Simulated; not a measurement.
# Relaxation around Nb on the Y site in YF₃

Nb on the Y site in YF₃, a crystal with space group Pnma: charge state −1, in a supercell of 64 atoms whose total spin moment was set to 3 μB. The atoms were relaxed with PBEsol.

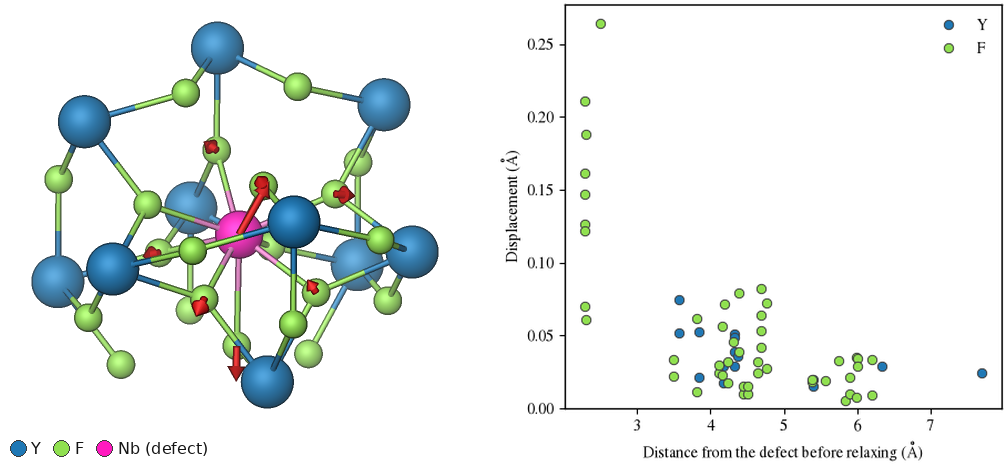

Left: the surroundings of the defect before relaxing, with arrows 3 times as long as the displacements. Right: how far each other atom moves.

The nearest neighbours of the Nb atom are nine F. Some of them move toward it and others away: F from 2.28–2.50 Å to 2.13–3.16 Å. Two F from farther out come as near as that, 3.04–3.24 Å away. Nb itself leaves the site's centre by 0.45 Å. The largest displacement of another atom is 0.26 Å; beyond 4.4 Å, half the shortest distance between a defect and its periodic image, no atom moves by more than 0.09 Å.

Cost of the run (relaxation of atoms, PBEsol, spin-polarised, Y15NbF48, 64 atoms, charge -1, k-mesh 1×1×1, cutoff 420 eV): 2.7 min of wall time on 4 threads of Arm Neoverse V2, shared host.
